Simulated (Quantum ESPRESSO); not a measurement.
## How the functional moves the magnetism of CaCo2As2

Two starts of CaCo2As2 are run at each rung of the functional.

Program: Quantum ESPRESSO 7.5. Level of theory: LDA; plane waves with GBRV 1.5 LDA potentials, no spin-orbit coupling (settings of the first rung). Results are calculated unless marked as measured.

## 1. The structure

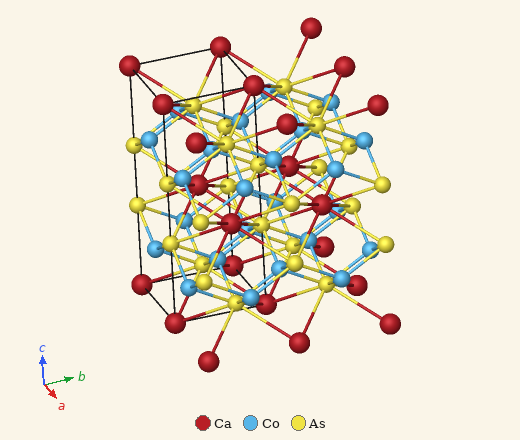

The cell as given, from a free direction (calcium red, cobalt blue, arsenic yellow). 2×2×1 cells are drawn. This picture shows the conventional cell, with its axes. Some periodic images of atoms are drawn too.

Structure file:

```cif
data_structure
_symmetry_space_group_name_H-M 'I4/mmm'
_symmetry_Int_Tables_number 139
_cell_length_a 4.0087
_cell_length_b 4.0087
_cell_length_c 10.0940
_cell_angle_alpha 90.000
_cell_angle_beta 90.000
_cell_angle_gamma 90.000
_cell_volume 162.21
loop_
_atom_site_label
_atom_site_type_symbol
_atom_site_symmetry_multiplicity
_atom_site_Wyckoff_symbol
_atom_site_fract_x
_atom_site_fract_y
_atom_site_fract_z
_atom_site_occupancy
Ca1 Ca 2 a 0.00000 0.00000 0.00000 1
Co1 Co 4 d 0.00000 0.50000 0.25000 1
As1 As 4 e 0.00000 0.00000 0.36348 1
```

The cell comes from Materials Project 2023-11-01, a database of computed structures, and need not be the stable phase.

## 2. Rung 1, start ferro ++

File pw.in:

```
&CONTROL
  calculation = 'scf'
  prefix = 'pwscf'
  outdir = './tmp'
  pseudo_dir = './pseudo'
  disk_io = 'nowf'
/
&SYSTEM
  ibrav = 0
  celldm(1) = 8
  nat = 5
  ntyp = 3
  ecutwfc = 40
  ecutrho = 280
  nbnd = 39
  occupations = 'smearing'
  smearing = 'fd'
  degauss = 0.00734986
  nspin = 2
  starting_magnetization(1) = 0
  starting_magnetization(2) = 0.1176
  starting_magnetization(3) = 0
/
&ELECTRONS
  conv_thr = 1d-08
  electron_maxstep = 150
  mixing_beta = 0.3
/
ATOMIC_SPECIES
Ca     40.0780 ca_lda_v1.uspp.F.UPF
Co     58.9332 co_lda_v1.2.uspp.F.UPF
As     74.9216 as_lda_v1.uspp.F.UPF
CELL_PARAMETERS alat
  -0.4734617648169    0.4734617648169    1.1921829531093
   0.4734617648169   -0.4734617648169    1.1921829531093
   0.4734617648169    0.4734617648169   -1.1921829531093
ATOMIC_POSITIONS crystal
Ca      0.0000000000    0.0000000000    0.0000000000
Co      0.7500000000    0.2500000000    0.5000000000
Co      0.2500000000    0.7500000000    0.5000000000
As      0.3634838400    0.3634838400    0.0000000000
As      0.6365161600    0.6365161600    0.0000000000
K_POINTS automatic
10 10 10 0 0 0
```

Run with:

```console
OMP_NUM_THREADS=1 mpirun -n 4 pw.x -nk 4 -in pw.in > pw.out
```

The program printed:

```text
Program PWSCF v.7.5 starts

     Message from routine setup:
     using ibrav=0 with symmetry is DISCOURAGED, use correct ibrav instead

     K-points division:     npool     =       4
     Subspace diagonalization in iterative solution of the eigenvalue problem:

     bravais-lattice index     =            0
     lattice parameter (alat)  =       8.0000  a.u.
     unit-cell volume          =     547.3217 (a.u.)^3
     number of atoms/cell      =            5
     number of atomic types    =            3
     number of electrons       =        54.00
     number of Kohn-Sham states=           39
     kinetic-energy cutoff     =      40.0000  Ry
     charge density cutoff     =     280.0000  Ry
     scf convergence threshold =      1.0E-08
     mixing beta               =       0.3000
     number of iterations used =            8  plain     mixing
     Exchange-correlation= SLA  PZ   NOGX NOGC
                           (   1   1   0   0   0   0   0)

     celldm(1)=   8.000000  celldm(2)=   0.000000  celldm(3)=   0.000000
     celldm(4)=   0.000000  celldm(5)=   0.000000  celldm(6)=   0.000000

     crystal axes: (cart. coord. in units of alat)
               a(1) = (  -0.473462   0.473462   1.192183 )
               a(2) = (   0.473462  -0.473462   1.192183 )
               a(3) = (   0.473462   0.473462  -1.192183 )

     reciprocal axes: (cart. coord. in units 2 pi/alat)
               b(1) = (  0.000000  1.056051  0.419399 )
               b(2) = (  1.056051  0.000000  0.419399 )
               b(3) = (  1.056051  1.056051  0.000000 )

     PseudoPot. # 1 for Ca read from file:
     ca_lda_v1.uspp.F.UPF
     Pseudo is Ultrasoft + core correction, Zval = 10.0

     PseudoPot. # 2 for Co read from file:
     co_lda_v1.2.uspp.F.UPF
     Pseudo is Ultrasoft + core correction, Zval = 17.0

     PseudoPot. # 3 for As read from file:
     as_lda_v1.uspp.F.UPF
     Pseudo is Ultrasoft + core correction, Zval =  5.0

     atomic species   valence    mass     pseudopotential
     Ca               10.00    40.07800     Ca( 1.00)
     Co               17.00    58.93320     Co( 1.00)
     As                5.00    74.92160     As( 1.00)

     Starting magnetic structure
     atomic species   magnetization
     Ca              0.000
     Co              0.118
     As              0.000

     16 Sym. Ops., with inversion, found

   Cartesian axes

     site n.     atom                  positions (alat units)
         1        Ca     tau(   1) = (   0.0000000   0.0000000   0.0000000  )
         2        Co     tau(   2) = (  -0.0000000   0.4734618   0.5960915  )
         3        Co     tau(   3) = (   0.4734618  -0.0000000   0.5960915  )
         4        As     tau(   4) = (  -0.0000000  -0.0000000   0.8666785  )
         5        As     tau(   5) = (  -0.0000000  -0.0000000   1.5176874  )

     number of k points=   102  Fermi-Dirac smearing, width (Ry)=  0.0073

     Number of k-points >= 100: set verbosity='high' to print them.

     Dense  grid:    43251 G-vectors     FFT dimensions: (  60,  60,  60)

     Smooth grid:    18675 G-vectors     FFT dimensions: (  45,  45,  45)

     Check: negative core charge=   -0.000014
     Generating pointlists ...
     new r_m :   0.3071 (alat units)  2.4569 (a.u.) for type    1
     new r_m :   0.2249 (alat units)  1.7996 (a.u.) for type    2
     new r_m :   0.2249 (alat units)  1.7996 (a.u.) for type    3

     Initial potential from superposition of free atoms

     starting charge      51.9948, renormalised to      54.0000
     Starting wfcs are   44 randomized atomic wfcs

     Self-consistent Calculation

     iteration #  1     ecut=    40.00 Ry     beta= 0.30
     Davidson diagonalization with overlap
     ethr =  1.00E-02,  avg # of iterations =  3.8

     total energy              =    -743.90334013 Ry
     estimated scf accuracy    <      20.06612221 Ry

     total magnetization       =     2.19 Bohr mag/cell
     absolute magnetization    =     2.68 Bohr mag/cell

     iteration #  2     ecut=    40.00 Ry     beta= 0.30
     Davidson diagonalization with overlap
     ethr =  1.00E-02,  avg # of iterations =  3.0

     total energy              =    -750.35096683 Ry
     estimated scf accuracy    <      26.80276309 Ry

     total magnetization       =     0.15 Bohr mag/cell
     absolute magnetization    =     0.25 Bohr mag/cell

     [... further iterations left out ...]

     iteration # 17     ecut=    40.00 Ry     beta= 0.30
     Davidson diagonalization with overlap
     ethr =  5.84E-11,  avg # of iterations =  3.3

     total energy              =    -751.44700938 Ry
     estimated scf accuracy    <       0.00000009 Ry

     total magnetization       =     1.13 Bohr mag/cell
     absolute magnetization    =     1.22 Bohr mag/cell

     iteration # 18     ecut=    40.00 Ry     beta= 0.30
     Davidson diagonalization with overlap
     ethr =  5.84E-11,  avg # of iterations =  1.8

     Magnetic moment per site  (integrated on atomic sphere of radius R)
     atom   1 (R=0.307)  charge=  8.5833  magn=  0.0081
     atom   2 (R=0.225)  charge= 15.2995  magn=  0.5521
     atom   3 (R=0.225)  charge= 15.2995  magn=  0.5521
     atom   4 (R=0.225)  charge=  2.4029  magn=  0.0023
     atom   5 (R=0.225)  charge=  2.4029  magn=  0.0023

     End of self-consistent calculation

     Number of k-points >= 100: set verbosity='high' to print the bands.

     the Fermi energy is    11.8521 ev

!    total energy              =    -751.44700938 Ry
     estimated scf accuracy    <          7.6E-09 Ry
     smearing contrib. (-TS)   =      -0.00876511 Ry
     internal energy E=F+TS    =    -751.43824428 Ry

     The total energy is F=E-TS. E is the sum of the following terms:
     one-electron contribution =    -528.71092258 Ry
     hartree contribution      =     288.58112030 Ry
     xc contribution           =    -138.88567767 Ry
     ewald contribution        =    -372.42276433 Ry

     total magnetization       =     1.13 Bohr mag/cell
     absolute magnetization    =     1.22 Bohr mag/cell

     convergence has been achieved in  18 iterations

=------------------------------------------------------------------------------=
   JOB DONE.
=------------------------------------------------------------------------------=
```

The job ended after 5.1 min (4 MPI ranks of Intel Xeon Platinum 8375C at 2.90GHz (Ice Lake), shared host; peak memory 0.78 GiB).

Spin moment in the atom's sphere by atom:

| atom | spin moment in the atom's sphere (μB) |
| --- | --- |
| Ca1 | 0.008 |
| Co2 | 0.552 |
| Co3 | 0.552 |
| As4 | 0.002 |
| As5 | 0.002 |

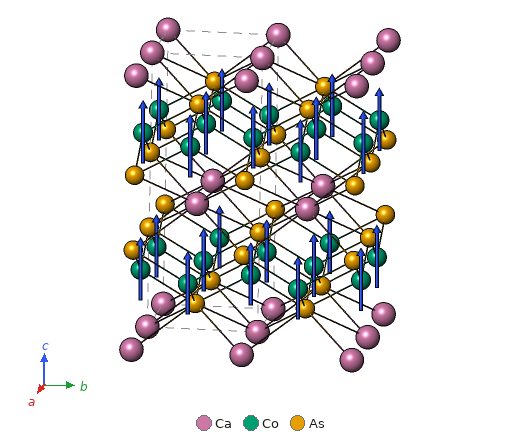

Spin moment in the atom's sphere as arrows, the longest 0.552 μB. Up and down stand for the sign. Arrows give size and sign along the axis of quantisation, drawn up and down the page. 2×2×1 conventional cells are drawn. Some periodic images of atoms are drawn too.

Numbers from this step:

```yaml
magnetization: 1.134 μB
final_state: ferromagnetic
```

## 3. Rung 1, start antiferro +-

Changes to pw.in since step 2:

```diff
@@ -11,6 +11,6 @@
   nat = 5
-  ntyp = 3
+  ntyp = 4
   ecutwfc = 40
   ecutrho = 280
-  nbnd = 39
+  nbnd = 37
   occupations = 'smearing'
@@ -21,3 +21,4 @@
   starting_magnetization(2) = 0.1176
-  starting_magnetization(3) = 0
+  starting_magnetization(3) = -0.1176
+  starting_magnetization(4) = 0
 /
@@ -30,3 +31,4 @@
 Ca     40.0780 ca_lda_v1.uspp.F.UPF
-Co     58.9332 co_lda_v1.2.uspp.F.UPF
+Co1    58.9332 co_lda_v1.2.uspp.F.UPF
+Co2    58.9332 co_lda_v1.2.uspp.F.UPF
 As     74.9216 as_lda_v1.uspp.F.UPF
@@ -38,4 +40,4 @@
 Ca      0.0000000000    0.0000000000    0.0000000000
-Co      0.7500000000    0.2500000000    0.5000000000
-Co      0.2500000000    0.7500000000    0.5000000000
+Co1     0.7500000000    0.2500000000    0.5000000000
+Co2     0.2500000000    0.7500000000    0.5000000000
 As      0.3634838400    0.3634838400    0.0000000000
```

The program printed:

```text
     [... lines left out ...]
Program PWSCF v.7.5 starts
     [... lines left out ...]
     number of atoms/cell      =            5
     [... lines left out ...]
     number of electrons       =        54.00
     number of Kohn-Sham states=           37
     kinetic-energy cutoff     =      40.0000  Ry
     charge density cutoff     =     280.0000  Ry
     scf convergence threshold =      1.0E-08
     [... lines left out ...]
      8 Sym. Ops. (no inversion) found
     [... lines left out ...]
     number of k points=   102  Fermi-Dirac smearing, width (Ry)=  0.0073
     [... lines left out ...]
     iteration # 25     ecut=    40.00 Ry     beta= 0.30
     [... lines left out ...]
     Magnetic moment per site  (integrated on atomic sphere of radius R)
     atom   1 (R=0.307)  charge=  8.5818  magn= -0.0000
     atom   2 (R=0.225)  charge= 15.3033  magn=  0.0004
     atom   3 (R=0.225)  charge= 15.3033  magn= -0.0005
     atom   4 (R=0.225)  charge=  2.4013  magn=  0.0000
     atom   5 (R=0.225)  charge=  2.4013  magn=  0.0000
     [... lines left out ...]
     the Fermi energy is    11.8598 ev
!    total energy              =    -751.44557751 Ry
     estimated scf accuracy    <          8.5E-09 Ry
     smearing contrib. (-TS)   =      -0.01265903 Ry
     [... lines left out ...]
     total magnetization       =    -0.00 Bohr mag/cell
     absolute magnetization    =     0.00 Bohr mag/cell
     convergence has been achieved in  25 iterations
```

Run time: 4.3 min. Hardware: 4 MPI ranks; peak memory 0.78 GiB; 17 min of CPU time.

Spin moment in the atom's sphere by atom:

| atom | spin moment in the atom's sphere (μB) |
| --- | --- |
| Ca1 | 0.0000 |
| Co2 | 0.0004 |
| Co3 | -0.0005 |
| As4 | 0.0000 |
| As5 | 0.0000 |

Read from the output:

```yaml
magnetization: 0 μB
final_state: non-magnetic
```

## 4. Rung 2, start ferro ++

File pw.in:

```
&CONTROL
  calculation = 'scf'
  prefix = 'pwscf'
  outdir = './tmp'
  pseudo_dir = './pseudo'
  disk_io = 'nowf'
/
&SYSTEM
  ibrav = 0
  celldm(1) = 8
  nat = 5
  ntyp = 3
  ecutwfc = 40
  ecutrho = 280
  nbnd = 39
  occupations = 'smearing'
  smearing = 'fd'
  degauss = 0.00734986
  nspin = 2
  starting_magnetization(1) = 0
  starting_magnetization(2) = 0.1176
  starting_magnetization(3) = 0
/
&ELECTRONS
  conv_thr = 1d-08
  electron_maxstep = 150
  mixing_beta = 0.3
/
ATOMIC_SPECIES
Ca     40.0780 ca_pbesol_v1.uspp.F.UPF
Co     58.9332 co_pbesol_v1.2.uspp.F.UPF
As     74.9216 as_pbesol_v1.uspp.F.UPF
CELL_PARAMETERS alat
  -0.4734617648169    0.4734617648169    1.1921829531093
   0.4734617648169   -0.4734617648169    1.1921829531093
   0.4734617648169    0.4734617648169   -1.1921829531093
ATOMIC_POSITIONS crystal
Ca      0.0000000000    0.0000000000    0.0000000000
Co      0.7500000000    0.2500000000    0.5000000000
Co      0.2500000000    0.7500000000    0.5000000000
As      0.3634838400    0.3634838400    0.0000000000
As      0.6365161600    0.6365161600    0.0000000000
K_POINTS automatic
10 10 10 0 0 0
```

The program printed:

```text
     [... lines left out ...]
Program PWSCF v.7.5 starts
     [... lines left out ...]
     number of atoms/cell      =            5
     [... lines left out ...]
     number of electrons       =        54.00
     number of Kohn-Sham states=           39
     kinetic-energy cutoff     =      40.0000  Ry
     charge density cutoff     =     280.0000  Ry
     scf convergence threshold =      1.0E-08
     [... lines left out ...]
     16 Sym. Ops., with inversion, found
     [... lines left out ...]
     number of k points=   102  Fermi-Dirac smearing, width (Ry)=  0.0073
     [... lines left out ...]
     iteration # 18     ecut=    40.00 Ry     beta= 0.30
     [... lines left out ...]
     Magnetic moment per site  (integrated on atomic sphere of radius R)
     atom   1 (R=0.307)  charge=  8.5750  magn=  0.0077
     atom   2 (R=0.225)  charge= 15.2841  magn=  0.6459
     atom   3 (R=0.225)  charge= 15.2841  magn=  0.6459
     atom   4 (R=0.225)  charge=  2.3848  magn=  0.0016
     atom   5 (R=0.225)  charge=  2.3848  magn=  0.0016
     [... lines left out ...]
     the Fermi energy is    12.0497 ev
!    total energy              =    -751.58148093 Ry
     estimated scf accuracy    <          4.5E-09 Ry
     smearing contrib. (-TS)   =      -0.00746714 Ry
     [... lines left out ...]
     total magnetization       =     1.31 Bohr mag/cell
     absolute magnetization    =     1.44 Bohr mag/cell
     convergence has been achieved in  18 iterations
```

It took 3 min on 4 MPI ranks; peak memory 0.83 GiB.

This step gave:

* magnetization: 1.307 μB
* final state: ferromagnetic
* largest moment: 0.6459 μB

## 5. Rung 2, start antiferro +-

Changes to pw.in since step 4:

```diff
@@ -11,6 +11,6 @@
   nat = 5
-  ntyp = 3
+  ntyp = 4
   ecutwfc = 40
   ecutrho = 280
-  nbnd = 39
+  nbnd = 37
   occupations = 'smearing'
@@ -21,3 +21,4 @@
   starting_magnetization(2) = 0.1176
-  starting_magnetization(3) = 0
+  starting_magnetization(3) = -0.1176
+  starting_magnetization(4) = 0
 /
@@ -30,3 +31,4 @@
 Ca     40.0780 ca_pbesol_v1.uspp.F.UPF
-Co     58.9332 co_pbesol_v1.2.uspp.F.UPF
+Co1    58.9332 co_pbesol_v1.2.uspp.F.UPF
+Co2    58.9332 co_pbesol_v1.2.uspp.F.UPF
 As     74.9216 as_pbesol_v1.uspp.F.UPF
@@ -38,4 +40,4 @@
 Ca      0.0000000000    0.0000000000    0.0000000000
-Co      0.7500000000    0.2500000000    0.5000000000
-Co      0.2500000000    0.7500000000    0.5000000000
+Co1     0.7500000000    0.2500000000    0.5000000000
+Co2     0.2500000000    0.7500000000    0.5000000000
 As      0.3634838400    0.3634838400    0.0000000000
```

The program printed:

```text
     [... lines left out ...]
Program PWSCF v.7.5 starts
     [... lines left out ...]
     number of atoms/cell      =            5
     [... lines left out ...]
     number of electrons       =        54.00
     number of Kohn-Sham states=           37
     kinetic-energy cutoff     =      40.0000  Ry
     charge density cutoff     =     280.0000  Ry
     scf convergence threshold =      1.0E-08
     [... lines left out ...]
      8 Sym. Ops. (no inversion) found
     [... lines left out ...]
     number of k points=   102  Fermi-Dirac smearing, width (Ry)=  0.0073
     [... lines left out ...]
     iteration # 23     ecut=    40.00 Ry     beta= 0.30
     [... lines left out ...]
     Magnetic moment per site  (integrated on atomic sphere of radius R)
     atom   1 (R=0.307)  charge=  8.5729  magn= -0.0000
     atom   2 (R=0.225)  charge= 15.2897  magn= -0.0008
     atom   3 (R=0.225)  charge= 15.2897  magn=  0.0005
     atom   4 (R=0.225)  charge=  2.3825  magn= -0.0000
     atom   5 (R=0.225)  charge=  2.3825  magn= -0.0000
     [... lines left out ...]
     the Fermi energy is    12.0667 ev
!    total energy              =    -751.57823228 Ry
     estimated scf accuracy    <          1.0E-08 Ry
     smearing contrib. (-TS)   =      -0.01261514 Ry
     [... lines left out ...]
     total magnetization       =    -0.00 Bohr mag/cell
     absolute magnetization    =     0.00 Bohr mag/cell
     convergence has been achieved in  23 iterations
```

The job ended after 3.7 min (4 MPI ranks; peak memory 0.83 GiB).

This step gave:

```yaml
magnetization: 0 μB
final_state: non-magnetic
largest_moment: 0 μB
```

## 6. Rung 3, start ferro ++

File pw.in:

```
&CONTROL
  calculation = 'scf'
  prefix = 'pwscf'
  outdir = './tmp'
  pseudo_dir = './pseudo'
  disk_io = 'nowf'
/
&SYSTEM
  ibrav = 0
  celldm(1) = 8
  nat = 5
  ntyp = 3
  ecutwfc = 40
  ecutrho = 280
  nbnd = 39
  occupations = 'smearing'
  smearing = 'fd'
  degauss = 0.00734986
  nspin = 2
  starting_magnetization(1) = 0
  starting_magnetization(2) = 0.1176
  starting_magnetization(3) = 0
/
&ELECTRONS
  conv_thr = 1d-08
  electron_maxstep = 150
  mixing_beta = 0.3
/
ATOMIC_SPECIES
Ca     40.0780 ca_pbe_v1.uspp.F.UPF
Co     58.9332 co_pbe_v1.2.uspp.F.UPF
As     74.9216 as_pbe_v1.uspp.F.UPF
CELL_PARAMETERS alat
  -0.4734617648169    0.4734617648169    1.1921829531093
   0.4734617648169   -0.4734617648169    1.1921829531093
   0.4734617648169    0.4734617648169   -1.1921829531093
ATOMIC_POSITIONS crystal
Ca      0.0000000000    0.0000000000    0.0000000000
Co      0.7500000000    0.2500000000    0.5000000000
Co      0.2500000000    0.7500000000    0.5000000000
As      0.3634838400    0.3634838400    0.0000000000
As      0.6365161600    0.6365161600    0.0000000000
K_POINTS automatic
10 10 10 0 0 0
```

The program printed:

```text
     [... lines left out ...]
Program PWSCF v.7.5 starts
     [... lines left out ...]
     number of atoms/cell      =            5
     [... lines left out ...]
     number of electrons       =        54.00
     number of Kohn-Sham states=           39
     kinetic-energy cutoff     =      40.0000  Ry
     charge density cutoff     =     280.0000  Ry
     scf convergence threshold =      1.0E-08
     [... lines left out ...]
     16 Sym. Ops., with inversion, found
     [... lines left out ...]
     number of k points=   102  Fermi-Dirac smearing, width (Ry)=  0.0073
     [... lines left out ...]
     iteration # 18     ecut=    40.00 Ry     beta= 0.30
     [... lines left out ...]
     Magnetic moment per site  (integrated on atomic sphere of radius R)
     atom   1 (R=0.307)  charge=  8.5736  magn=  0.0079
     atom   2 (R=0.225)  charge= 15.2868  magn=  0.6633
     atom   3 (R=0.225)  charge= 15.2868  magn=  0.6633
     atom   4 (R=0.225)  charge=  2.3867  magn=  0.0020
     atom   5 (R=0.225)  charge=  2.3867  magn=  0.0020
     [... lines left out ...]
     the Fermi energy is    12.2088 ev
!    total energy              =    -752.65499654 Ry
     estimated scf accuracy    <          5.2E-09 Ry
     smearing contrib. (-TS)   =      -0.00714228 Ry
     [... lines left out ...]
     total magnetization       =     1.34 Bohr mag/cell
     absolute magnetization    =     1.48 Bohr mag/cell
     convergence has been achieved in  18 iterations
```

Wall time 3 min (4 MPI ranks); peak memory 0.83 GiB.

This step gave:

```
magnetization  : 1.337 μB
final state    : ferromagnetic
largest moment : 0.6633 μB
```

[end of part 1 of 3]

[Logs and program files are shortened in this print: banners, set-up blocks, solver, clock and traceback lines can be left out without a mark of their own.]

[Logs are printed without paths, hosts, clocks, repeated set-up lines and the standing remarks that a program may print on its own settings, such as how far it seeks lower states.]

[Hosts, paths, dates, database ids (printed as entryN), source tags and the programs' standing remarks are cut or masked in the printed files.]

[Where a cell is said to come from a database of computed structures, the database is the Materials Project.]
